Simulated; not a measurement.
# Neighbours in GaBO₃, shell by shell

GaBO₃ (space group R3̄c, No. 167); a = 4.585 Å and c = 14.175 Å. The picture shows the structure after relaxing cell and atoms with PBEsol.

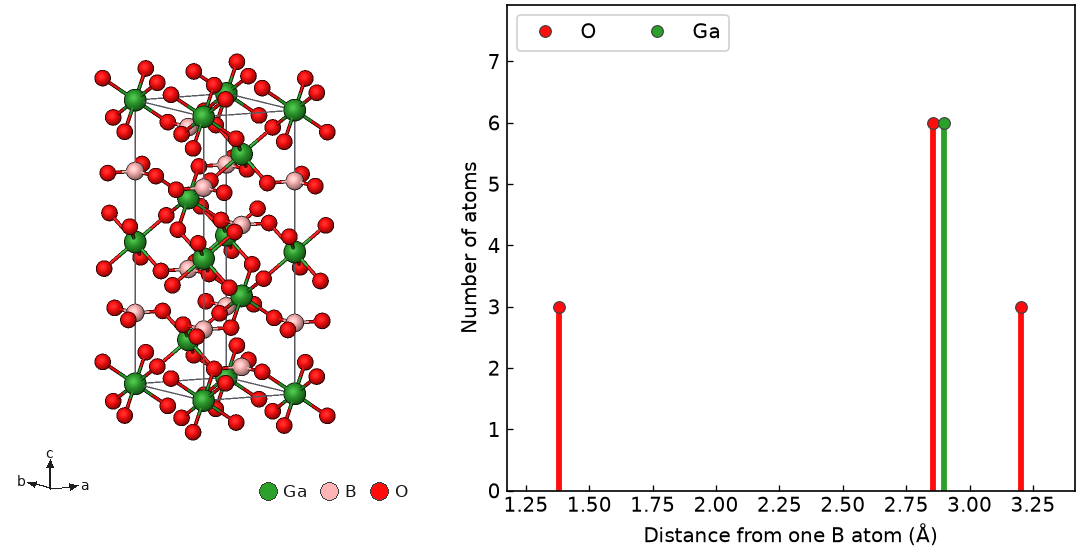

Counting outward from one B, the atoms come in shells: 3 O at 1.38 Å, 6 O at 2.86 Å, 6 Ga at 2.90 Å and 3 O at 3.20 Å. These are the distances at which a pair distribution function of the crystal peaks.

| distance (Å) | element | atoms |
| --- | --- | --- |
| 1.380 | O | 3 |
| 2.857 | O | 6 |
| 2.899 | Ga | 6 |
| 3.204 | O | 3 |

The run says nothing on whether this crystal structure is the stable one.

Run time: 8.6 s on 4 threads of Arm Neoverse V2, shared host (cell relaxation, PBEsol, GaBO3, 10 atoms, k-mesh 7×7×7, cutoff 420 eV).
